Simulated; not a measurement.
Single-point calculation, with input and output: EuGd₃Cu₁₀Ni₁₀ (part 1 of 2)

The run: single-point calculation of EuGd₃Cu₁₀Ni₁₀ (24 atoms in the cell). Method and program: DFT PBEsol, scalar-relativistic, plane waves, PAW, spin-polarised.

The structure derives from a Materials Project entry. It belongs to a series of runs on one base structure; here: search for the state of the open shells. Figures and captions count atoms from 1; the log counts them from 0 in places.

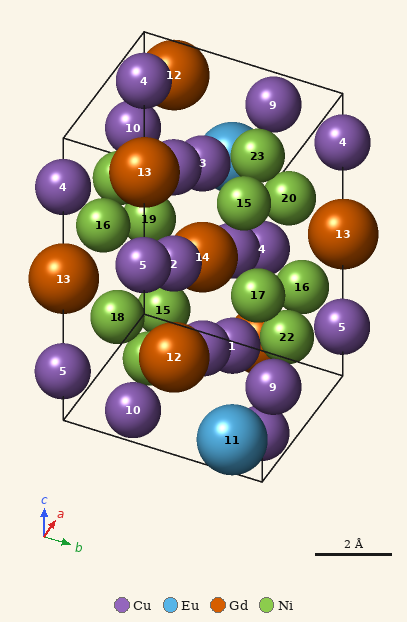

The structure as given in the input (spheres-only view of the cell of the calculation, seen at an oblique angle; atoms are numbered from 1 in the order of the input). An atom can appear more than once, as a periodic image.

### Input file
```yaml
crystal:
  lattice:
    - [3.9129631556, -4.9399683382, 0.0]
    - [3.9129631556, 4.9399683382, 0.0]
    - [0.0, 0.0, 8.526090294]
  atoms:
    - { symbol: Cu, position: [0.2498134917, 0.7494525813, 0.3342726941] }
    - { symbol: Cu, position: [0.7477127853, 0.2516861907, 0.3292754573] }
    - { symbol: Cu, position: [0.5014110527, 0.4967639839, 0.8302069951] }
    - { symbol: Cu, position: [-0.0010361736, -0.0007190256, 0.8269161994] }
    - { symbol: Cu, position: [0.0030089986, -0.0043920316, 0.171912312] }
    - { symbol: Cu, position: [0.5015548333, 0.4985420609, 0.1752759564] }
    - { symbol: Cu, position: [0.2541795972, 0.7472571589, 0.6692179117] }
    - { symbol: Cu, position: [0.7512774481, 0.2500594015, 0.668521718] }
    - { symbol: Cu, position: [0.7518645898, 0.7519226234, 0.0003190487] }
    - { symbol: Cu, position: [0.2493342209, 0.2495085601, -0.0031436212] }
    - { symbol: Eu, position: [0.2520535647, 0.7472907381, -0.0001763305], spin: 6.0 }
    - { symbol: Gd, position: [0.7509751245, 0.2527213734, -0.0040607092], spin: 7.0 }
    - { symbol: Gd, position: [0.0013066048, 0.0016056794, 0.5020963661], spin: -7.0 }
    - { symbol: Gd, position: [0.4969864602, 0.4989737589, 0.5002839708], spin: -7.0 }
    - { symbol: Ni, position: [-0.0027135592, 0.503918392, 0.5035946872] }
    - { symbol: Ni, position: [0.5019686467, -0.0032763939, 0.5012848922] }
    - { symbol: Ni, position: [0.8723524055, 0.6258024769, 0.2509490776] }
    - { symbol: Ni, position: [0.3734152888, 0.1210782032, 0.2520874366] }
    - { symbol: Ni, position: [0.1262413539, 0.3789991507, 0.7482566956] }
    - { symbol: Ni, position: [0.620808593, 0.8828139547, 0.7461821287] }
    - { symbol: Ni, position: [0.1293519334, 0.3827932514, 0.2543575768] }
    - { symbol: Ni, position: [0.6227939831, 0.8722932926, 0.2512718302] }
    - { symbol: Ni, position: [0.8696354205, 0.6251039091, 0.7467099254] }
    - { symbol: Ni, position: [0.3742560809, 0.1324715842, 0.7469821376] }
basis:
  ecutwfc: 420
kpoints:
  mp_grid: { grid: [1, 1, 1], shift: [0.0, 0.0, 0.0] }
hamiltonian:
  xc: pbesol
scf:
  occupations: { method: gaussian, width: 0.05 }
output:
  forces: true
  stress: true
  eigenvalues: true
  populations: true
  hubbard: { sites: [{ species: Eu, l: f }, { species: Gd, l: f }] }
magnetization:
  spin_polarized: true
```

Run as:
```bash
dft run input.yaml --threads 8 --pin off --max-ram 14336MiB --backend cpu --events-out ev --progress --plain --runs-dir out
```

### Output
```
Warning: where an SCF of this run starts from atoms to list the orders of its open shells, Eu (site 10, from 0) starts with 6.32 μB on its 4f shell, in the place of the 6.00 μB that the deck gives it: an open f shell starts with all that it can hold by Hund's first rule. To start from spheres of the given moment, type scf.initial_density.shell_occupations: []
Eu: projections on atomic orbitals take those of the free atom [Kr 4d10] 4f7 5s2 5p6 5d0 6s2, of charge +0.00 (hamiltonian.pseudopotentials.projection_atoms); the dataset's partial waves leave at most 1.0e-3 of an orbital's norm unspanned inside its sphere
Gd: projections on atomic orbitals take those of the free atom [Kr 4d10] 4f7 5s2 5p6 5d1 6s2, of charge +0.00 (hamiltonian.pseudopotentials.projection_atoms); the dataset's partial waves leave at most 2.5e-4 of an orbital's norm unspanned inside its sphere
Engine: dft, aarch64-unknown-linux-gnu
Pseudopotentials: kind: paw
Pseudopotential: Cu, paw, valence charge 19, recommended cutoff 420 eV (normal), Cu.paw
Pseudopotential: Eu, paw, valence charge 17, recommended cutoff 420 eV (normal), Eu.paw
Pseudopotential: Gd, paw, valence charge 18, recommended cutoff 420 eV (normal), Gd.paw
Pseudopotential: Ni, paw, valence charge 18, recommended cutoff 420 eV (normal), Ni.paw
Functional definition: PBEsol
  exchange = pbesol_x
  correlation = pbesol_c
Crystal: 24 atoms, lattice volume = 329.617 Å³
Basis set: ecut = 420 eV, 6489 PW (Γ), exchange–correlation on 90×90×120 points (8 copies of the dense FFT grid, shifted against one another)
Bands: 281, of which v1, the nominal top of the filled ones, is band 221 counted from 1 (220 counted from 0)
Symmetry: 1 space group operations
Space group: P1 (ITA 1), of the structure as read, at distance tolerance 6.9e-5 Å
Magnetic group: BNS 1.1 (UNI 1), of the structure as read, at distance tolerance 6.9e-5 Å
k-points: 1
Non-local potential: Cu, projectors of the file, l = 0: 3, l = 1: 2, l = 2: 3, l = 3: 1
Non-local potential: Eu, projectors of the file, l = 0: 3, l = 1: 2, l = 2: 2, l = 3: 3
Non-local potential: Gd, projectors of the file, l = 0: 3, l = 1: 2, l = 2: 2, l = 3: 3
Non-local potential: Ni, projectors of the file, l = 0: 3, l = 1: 2, l = 2: 3, l = 3: 1
PAW form: soft (Blöchl's): semilocal exchange-correlation on the pseudo side does not see the compensation charge
PAW frozen core: Cu, regenerated for the run's functional, and the local potential with it (the file was generated under x = pbe(κ = 0.804, μ = 0.2195149727645171), c = pbe(β = 0.06672455060314922))
PAW frozen core: Eu, regenerated for the run's functional, and the local potential with it (the file was generated under x = pbe(κ = 0.804, μ = 0.2195149727645171), c = pbe(β = 0.06672455060314922))
PAW frozen core: Gd, regenerated for the run's functional, and the local potential with it (the file was generated under x = pbe(κ = 0.804, μ = 0.2195149727645171), c = pbe(β = 0.06672455060314922))
PAW frozen core: Ni, regenerated for the run's functional, and the local potential with it (the file was generated under x = pbe(κ = 0.804, μ = 0.2195149727645171), c = pbe(β = 0.06672455060314922))
PAW one-centre angular grid: Cu, 590 points (default); XC on 64 Gauss nodes
PAW one-centre angular grid: Eu, 590 points (default); XC on 64 Gauss nodes
PAW one-centre angular grid: Gd, 590 points (default); XC on 64 Gauss nodes
PAW one-centre angular grid: Ni, 590 points (default); XC on 64 Gauss nodes
Initial density: superposition of atomic densities (chi_scale 0.1, normalization cell, long waves kept (reshape's long-wave potential 0.10 eV rms))
Starting moments: Σ|m| = 27 μB on 4 of 24 sites
Initial wavefunctions: pseudopotential atomic-orbital guess
Functional: x = pbesol(κ = 0.804, μ = 0.12345679012345678), c = pbesol(β = 0.046)
SCF iter   1: F=—  HF=-160331.910556 eV  |F-HF|=—  |Δ(HF+E_count)|=         —  Δρ=2.96e-1 (↑2.96e-1 ↓2.88e-1)  dr2=1.08e3  dr2_m=8.48e-1  M=-1.610 μB ∫|m|=29.211 μB  β_m=0.30  ethr=3.10e-3  ⟨swp⟩=4.5  Hψ=1692  notcnv=0  defer=27
Mixer restart at iter 1: flushing history
preconditioner: auto → Kerker (q_TF=auto, 2.864 Å⁻¹)  [metal: Δε(μ)=0.040 eV  Ē_g=7.536 eV  σ=0.050 eV  W_gap=0.40  n_scr=120 (ndim 8)  ℏωp=33.8 eV  f_vac=0.000  D(μ)=65.24/eV (n_scr^D=1182)]
spin=Collinear: Kerker preconditioning applied to the charge; magnetization (m = ρ↑ − ρ↓) channel mixes plain (no charge-response kernel on spin).
SCF iter   2: F=—  HF=-160325.672762 eV  |F-HF|=—  |Δ(HF+E_count)|=         —  Δρ=1.29e-1 (↑1.29e-1 ↓1.17e-1)  dr2=9.00e1  dr2_m=3.63e0  M=-4.200 μB ∫|m|=31.159 μB  β_m=0.30  ethr=3.10e-3  ⟨swp⟩=4.0  Hψ=1807  notcnv=0  defer=98
Mixer restart at iter 2: flushing history
SCF iter   3: F=—  HF=-160283.105958 eV  |F-HF|=—  |Δ(HF+E_count)|=    4.26e1  Δρ=4.54e-2 (↑4.54e-2 ↓4.29e-2)  dr2=3.18e1  dr2_m=3.94e-1  M=-2.218 μB ∫|m|=29.391 μB  β_m=0.29  ethr=3.10e-3  ⟨swp⟩=4.0  Hψ=1372  notcnv=0  defer=102
SCF iter   4: F=—  HF=-160285.331742 eV  |F-HF|=—  |Δ(HF+E_count)|=    2.23e0  Δρ=2.30e-2 (↑1.73e-2 ↓2.30e-2)  dr2=7.86e0  dr2_m=4.32e-1  M=-2.680 μB ∫|m|=29.827 μB  β_m=0.38  ethr=3.10e-3  ⟨swp⟩=3.0  Hψ=773  notcnv=0  defer=100
SCF iter   5: F=—  HF=-160287.508797 eV  |F-HF|=—  |Δ(HF+E_count)|=    2.18e0  Δρ=1.98e-2 (↑1.98e-2 ↓1.74e-2)  dr2=7.46e0  dr2_m=1.55e-1  M=-2.038 μB ∫|m|=29.287 μB  β_m=0.43  ethr=1.78e-3  ⟨swp⟩=3.0  Hψ=887  notcnv=0  defer=100
SCF iter   6: F=—  HF=-160289.534515 eV  |F-HF|=—  |Δ(HF+E_count)|=    2.03e0  Δρ=1.64e-2 (↑1.64e-2 ↓1.03e-2)  dr2=3.05e0  dr2_m=1.68e-1  M=-1.812 μB ∫|m|=29.159 μB  β_m=0.57  ethr=1.69e-3  ⟨swp⟩=3.0  Hψ=831  notcnv=0  defer=100
SCF iter   7: F=—  HF=-160289.891292 eV  |F-HF|=—  |Δ(HF+E_count)|=   3.57e-1  Δρ=1.84e-2 (↑1.84e-2 ↓1.81e-2)  dr2=3.14e0  dr2_m=4.12e-2  M=-1.718 μB ∫|m|=29.231 μB  β_m=0.52  ethr=6.92e-4  ⟨swp⟩=3.0  Hψ=1112  notcnv=0  defer=107
SCF iter   8: F=—  HF=-160289.493488 eV  |F-HF|=—  |Δ(HF+E_count)|=   3.98e-1  Δρ=7.37e-3 (↑7.37e-3 ↓6.82e-3)  dr2=4.12e-1  dr2_m=1.75e-2  M=-1.549 μB ∫|m|=29.212 μB  β_m=0.59  ethr=6.92e-4  ⟨swp⟩=3.0  Hψ=1012  notcnv=0  defer=107
SCF iter   9: F=—  HF=-160289.552139 eV  |F-HF|=—  |Δ(HF+E_count)|=   5.87e-2  Δρ=3.75e-3 (↑3.75e-3 ↓2.92e-3)  dr2=1.29e-1  dr2_m=1.01e-2  M=-1.415 μB ∫|m|=29.193 μB  β_m=0.63  ethr=9.35e-5  ⟨swp⟩=2.5  Hψ=1096  notcnv=0  defer=109
SCF iter  10: F=—  HF=-160289.570459 eV  |F-HF|=—  |Δ(HF+E_count)|=   1.83e-2  Δρ=4.87e-3 (↑4.21e-3 ↓4.87e-3)  dr2=1.78e-1  dr2_m=4.85e-3  M=-1.233 μB ∫|m|=29.213 μB  β_m=0.55  ethr=2.93e-5  ⟨swp⟩=2.5  Hψ=1016  notcnv=0  defer=109
SCF iter  11: F=—  HF=-160289.557360 eV  |F-HF|=—  |Δ(HF+E_count)|=   1.31e-2  Δρ=2.52e-3 (↑2.33e-3 ↓2.52e-3)  dr2=4.70e-2  dr2_m=4.04e-3  M=-1.170 μB ∫|m|=29.222 μB  β_m=0.58  ethr=2.93e-5  ⟨swp⟩=3.0  Hψ=1103  notcnv=0  defer=101
SCF iter  12: F=—  HF=-160289.560734 eV  |F-HF|=—  |Δ(HF+E_count)|=   3.37e-3  Δρ=2.95e-3 (↑2.95e-3 ↓2.08e-3)  dr2=4.90e-2  dr2_m=2.25e-3  M=-1.139 μB ∫|m|=29.218 μB  β_m=0.47  ethr=1.07e-5  ⟨swp⟩=2.0  Hψ=1013  notcnv=0  defer=101
SCF iter  13: F=—  HF=-160289.556686 eV  |F-HF|=—  |Δ(HF+E_count)|=   4.05e-3  Δρ=1.04e-3 (↑1.04e-3 ↓9.49e-4)  dr2=8.34e-3  dr2_m=1.08e-3  M=-1.091 μB ∫|m|=29.231 μB  β_m=0.54  ethr=1.07e-5  ⟨swp⟩=2.0  Hψ=916  notcnv=0  defer=101
SCF iter  14: F=—  HF=-160289.557223 eV  |F-HF|=—  |Δ(HF+E_count)|=   5.37e-4  Δρ=7.95e-4 (↑7.25e-4 ↓7.95e-4)  dr2=5.64e-3  dr2_m=4.20e-4  M=-1.075 μB ∫|m|=29.235 μB  β_m=0.56  ethr=1.89e-6  ⟨swp⟩=2.0  Hψ=1037  notcnv=0  defer=101
SCF iter  15: F=—  HF=-160289.556638 eV  |F-HF|=—  |Δ(HF+E_count)|=   5.86e-4  Δρ=6.38e-4 (↑5.93e-4 ↓6.38e-4)  dr2=4.15e-3  dr2_m=1.08e-4  M=-1.052 μB ∫|m|=29.229 μB  β_m=0.55  ethr=1.28e-6  ⟨swp⟩=2.0  Hψ=985  notcnv=0  defer=101
SCF iter  16: F=—  HF=-160289.557015 eV  |F-HF|=—  |Δ(HF+E_count)|=   3.77e-4  Δρ=5.74e-4 (↑5.62e-4 ↓5.74e-4)  dr2=2.97e-3  dr2_m=4.32e-5  M=-1.046 μB ∫|m|=29.225 μB  β_m=0.42  ethr=9.40e-7  ⟨swp⟩=2.0  Hψ=996  notcnv=0  defer=101
SCF iter  17: F=—  HF=-160289.556660 eV  |F-HF|=—  |Δ(HF+E_count)|=   3.55e-4  Δρ=2.11e-4 (↑2.11e-4 ↓2.05e-4)  dr2=3.81e-4  dr2_m=2.21e-5  M=-1.046 μB ∫|m|=29.222 μB  β_m=0.48  ethr=6.75e-7  ⟨swp⟩=2.0  Hψ=929  notcnv=0  defer=101
SCF iter  18: F=—  HF=-160289.556735 eV  |F-HF|=—  |Δ(HF+E_count)|=   7.52e-5  Δρ=1.53e-4 (↑1.36e-4 ↓1.53e-4)  dr2=1.32e-4  dr2_m=1.79e-5  M=-1.046 μB ∫|m|=29.219 μB  β_m=0.57  ethr=8.64e-8  ⟨swp⟩=2.0  Hψ=819  notcnv=0  defer=101
SCF iter  19: F=—  HF=-160289.556752 eV  |F-HF|=—  |Δ(HF+E_count)|=   1.68e-5  Δρ=1.43e-4 (↑1.43e-4 ↓1.17e-4)  dr2=1.57e-4  dr2_m=6.07e-6  M=-1.046 μB ∫|m|=29.219 μB  β_m=0.50  ethr=2.99e-8  ⟨swp⟩=2.0  Hψ=938  notcnv=0  defer=101
SCF iter  20: F=—  HF=-160289.556760 eV  |F-HF|=—  |Δ(HF+E_count)|=   8.16e-6  Δρ=1.14e-4 (↑1.14e-4 ↓9.59e-5)  dr2=9.65e-5  dr2_m=4.68e-6  M=-1.045 μB ∫|m|=29.218 μB  β_m=0.43  ethr=2.99e-8  ⟨swp⟩=2.0  Hψ=995  notcnv=0  defer=101
SCF iter  21: F=—  HF=-160289.556865 eV  |F-HF|=—  |Δ(HF+E_count)|=   1.05e-4  Δρ=6.35e-5 (↑6.35e-5 ↓5.47e-5)  dr2=2.84e-5  dr2_m=2.14e-6  M=-1.044 μB ∫|m|=29.219 μB  β_m=0.38  ethr=2.19e-8  ⟨swp⟩=2.0  Hψ=994  notcnv=0  defer=101
SCF iter  22: F=—  HF=-160289.556866 eV  |F-HF|=—  |Δ(HF+E_count)|=   1.46e-6  Δρ=4.20e-5 (↑4.20e-5 ↓3.41e-5)  dr2=9.72e-6  dr2_m=1.67e-6  M=-1.045 μB ∫|m|=29.219 μB  β_m=0.39  ethr=6.43e-9  ⟨swp⟩=2.0  Hψ=995  notcnv=0  defer=101
SCF iter  23: F=—  HF=-160289.556868 eV  |F-HF|=—  |Δ(HF+E_count)|=   2.00e-6  Δρ=2.66e-5 (↑2.66e-5 ↓2.46e-5)  dr2=5.55e-6  dr2_m=5.15e-7  M=-1.044 μB ∫|m|=29.219 μB  β_m=0.47  ethr=2.20e-9  ⟨swp⟩=2.0  Hψ=951  notcnv=0  defer=101
SCF iter  24: F=—  HF=-160289.556870 eV  |F-HF|=—  |Δ(HF+E_count)|=   1.10e-6  Δρ=2.36e-5 (↑2.29e-5 ↓2.36e-5)  dr2=4.69e-6  dr2_m=1.70e-7  M=-1.044 μB ∫|m|=29.219 μB  β_m=0.40  ethr=1.26e-9  ⟨swp⟩=2.0  Hψ=998  notcnv=0  defer=101
SCF iter  25: F=—  HF=-160289.556869 eV  |F-HF|=—  |Δ(HF+E_count)|=   3.16e-7  Δρ=8.79e-6 (↑8.10e-6 ↓8.79e-6)  dr2=1.04e-6  dr2_m=2.39e-8  M=-1.044 μB ∫|m|=29.219 μB  β_m=0.51  ethr=1.06e-9  ⟨swp⟩=2.0  Hψ=884  notcnv=0  defer=101
SCF iter  26: F=—  HF=-160289.556869 eV  |F-HF|=—  |Δ(HF+E_count)|=   7.99e-8  Δρ=9.03e-6 (↑9.03e-6 ↓8.33e-6)  dr2=7.74e-7  dr2_m=2.01e-8  M=-1.044 μB ∫|m|=29.219 μB  β_m=0.46  ethr=2.37e-10  ⟨swp⟩=2.0  Hψ=996  notcnv=0  defer=101
SCF iter  27: F=—  HF=-160289.556869 eV  |F-HF|=—  |Δ(HF+E_count)|=   3.66e-8  Δρ=5.48e-6 (↑5.48e-6 ↓5.33e-6)  dr2=3.45e-7  dr2_m=1.54e-8  M=-1.044 μB ∫|m|=29.219 μB  β_m=0.50  ethr=1.75e-10  ⟨swp⟩=2.0  Hψ=992  notcnv=0  defer=101
SCF iter  28: F=—  HF=-160289.556869 eV  |F-HF|=—  |Δ(HF+E_count)|=   1.35e-8  Δρ=3.41e-6 (↑3.41e-6 ↓3.39e-6)  dr2=1.28e-7  dr2_m=6.60e-9  M=-1.044 μB ∫|m|=29.219 μB  β_m=0.54  ethr=7.82e-11  ⟨swp⟩=2.0  Hψ=888  notcnv=0  defer=101
SCF iter  29: F=—  HF=-160289.556869 eV  |F-HF|=—  |Δ(HF+E_count)|=   1.57e-8  Δρ=3.83e-6 (↑3.83e-6 ↓3.45e-6)  dr2=1.13e-7  dr2_m=4.30e-9  M=-1.044 μB ∫|m|=29.219 μB  β_m=0.49  ethr=2.90e-11  ⟨swp⟩=2.0  Hψ=998  notcnv=0  defer=101
SCF iter  30: F=—  HF=-160289.556869 eV  |F-HF|=—  |Δ(HF+E_count)|=   1.13e-8  Δρ=2.21e-6 (↑2.21e-6 ↓1.63e-6)  dr2=2.29e-8  dr2_m=3.27e-9  M=-1.044 μB ∫|m|=29.219 μB  β_m=0.47  ethr=2.57e-11  ⟨swp⟩=2.0  Hψ=914  notcnv=0  defer=101
SCF iter  31: F=—  HF=-160289.556869 eV  |F-HF|=—  |Δ(HF+E_count)|=   1.15e-8  Δρ=1.46e-6 (↑1.46e-6 ↓1.11e-6)  dr2=1.15e-8  dr2_m=1.54e-9  M=-1.044 μB ∫|m|=29.219 μB  β_m=0.63  ethr=5.20e-12  ⟨swp⟩=2.0  Hψ=920  notcnv=0  defer=101
SCF iter  32: F=—  HF=-160289.556869 eV  |F-HF|=—  |Δ(HF+E_count)|=   4.77e-9  Δρ=1.25e-6 (↑1.25e-6 ↓1.14e-6)  dr2=1.17e-8  dr2_m=8.78e-10  M=-1.044 μB ∫|m|=29.219 μB  β_m=0.67  ethr=2.61e-12  ⟨swp⟩=2.0  Hψ=991  notcnv=0  defer=101
SCF iter  33: F=—  HF=-160289.556869 eV  |F-HF|=—  |Δ(HF+E_count)|=   7.36e-9  Δρ=5.80e-6 (↑5.80e-6 ↓1.06e-6)  dr2=1.57e-7  dr2_m=2.30e-8  M=-1.044 μB ∫|m|=29.219 μB  β_m=0.61  ethr=2.61e-12  ⟨swp⟩=2.0  Hψ=1000  notcnv=0  defer=101
SCF iter  34: F=-160289.556869 eV  HF=-160289.556869 eV  |F-HF|=8.17e-8  |Δ(HF+E_count)|=   3.26e-9  Δρ=4.12e-6 (↑4.12e-6 ↓9.18e-7)  dr2=7.73e-8  dr2_m=1.17e-8  M=-1.044 μB ∫|m|=29.219 μB  ethr=2.61e-12  ⟨swp⟩=11.0  Hψ=3127  notcnv=0
SCF 1 converged in 34 iterations: F = -160289.556869 eV  dr2 = 7.73e-8
  greatest PAW one-centre occupation: 1.001 electrons in one spin orbital (limit 2), on the Ni atom at site 15 (counted from 0), in its partial waves of l = 1
```

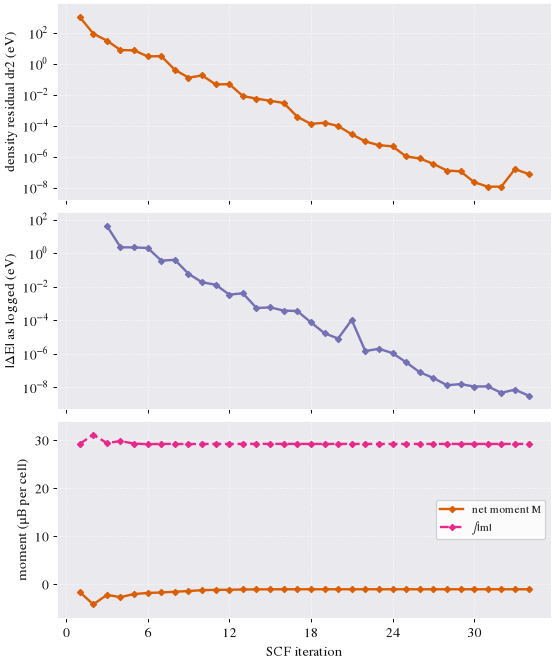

Convergence of the self-consistent field: density residual dr2, size of the energy change and magnetic moment against the SCF iteration. The residual comes down, with one marked jump up, by a factor of about 15, at step 33. The net moment goes from −1.6 to −1.0 μB per cell, with excursions between −4.2 and −1.0 on the way.

The PBEsol single point behind this (24 atoms in its input) took 13 s on 8 threads of Arm Neoverse V2, with a peak memory of 0.99 GiB. The host was shared, and the program was a development build.
